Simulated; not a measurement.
System: SrMn2As2, space group P-3m1.

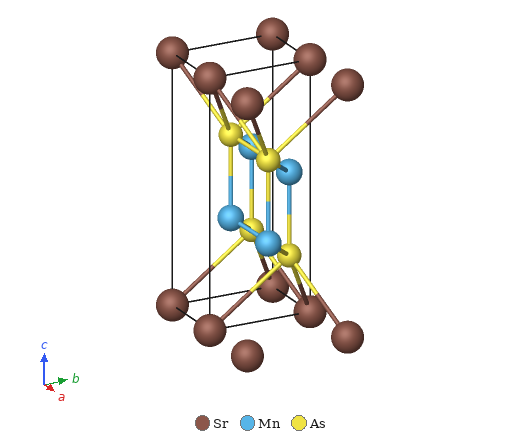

The structure (strontium brown, manganese blue, arsenic yellow). Bonds to atoms that aren't drawn are left out. 2×1×1 cells are drawn. Some periodic images of atoms are drawn too.

It takes space group P-3m1 (No. 164, trigonal). The conventional cell has a = 4.076 Å, b = 4.076 Å, c = 7.351 Å, α = 90.00°, β = 90.00°, γ = 120.00°. Sr has 6 As at 3.14 Å nearest. Nearest to Mn lie 4 As at 2.43 to 2.48 Å. Nearest to As lie 4 Mn at 2.43 to 2.48 Å and 3 Sr at 3.14 Å. Farther neighbours are not listed.

```
Sr Mn As
1.0
     4.07631    0.00000    0.00000
    -2.03815    3.53019    0.00000
     0.00000    0.00000    7.35147
Sr Mn As
1 2 2
Direct
  0.00000 0.00000 0.00000
  0.66667 0.33333 0.38768
  0.33333 0.66667 0.61232
  0.66667 0.33333 0.71796
  0.33333 0.66667 0.28204
```

Computed with an electronic-structure code: PBE; plane-wave spin-polarised DFT, collinear, PAW, self-consistent single point; PAW set soft_1. Settings: cutoff 420 eV, 10×10×4 k-mesh, Fermi-Dirac occupations, smearing width 0.05 eV, search for lower states off, initial order antiferro +-, supercell matrix ([1, 0, 0], [0, 1, 0], [0, 0, 1]), start orbitals atoms, PAW set soft 1, starting moments 0 3.5 -3.5 0 0 μB. Functional: PBE. The cell is a computed entry of a database, at its computed volume; whether it is the phase that this substance takes at low temperature was not checked, so the results belong to this structure alone. The program's own search for lower states was off in the run that this rests on.

Question: What does the calculation give for the site moment?

Opposed moments of equal size cancel, so the cell has no net moment. Symmetry leaves 3 kinds of site among the 5 atoms, and equivalent atoms carry values of equal size. Of the site moment by atom, the largest in size is -3.32 μB, on Mn3.

Site moment by atom:

```csv
atom,site moment (μB)
Sr1,0.00
Mn2,3.32
Mn3,-3.32
As4,0.02
As5,-0.02
```

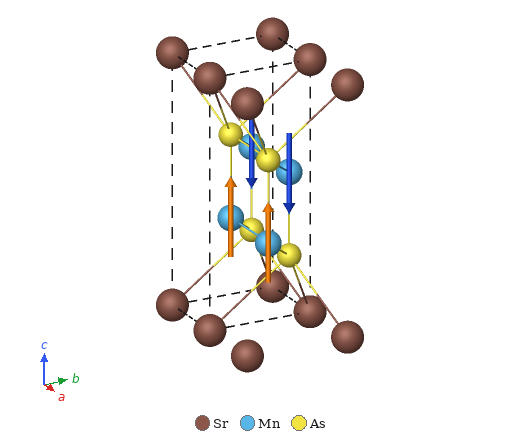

Site moment as arrows, the longest 3.32 μB. Up and down stand for the sign. Arrows give size and sign along the axis of quantisation, drawn up and down the page. The two directions have two colours.

The run (SCF, PBE, spin-polarised, SrMn2As2, 5 atoms, k-mesh 10×10×4, cutoff 420 eV) took 13 s on 4 threads of Intel Xeon Platinum 8375C at 2.90GHz (Ice Lake), shared host.

[Logs and program files are shortened in this print: banners, set-up blocks, solver, clock and traceback lines can be left out without a mark of their own.]

[Logs are printed without paths, hosts, clocks, repeated set-up lines and the standing remarks that a program may print on its own settings, such as how far it seeks lower states.]

[Hosts, paths, dates, database ids (printed as entryN), source tags and the programs' standing remarks are cut or masked in the printed files.]

[Where a cell is said to come from a database of computed structures, the database is the Materials Project.]
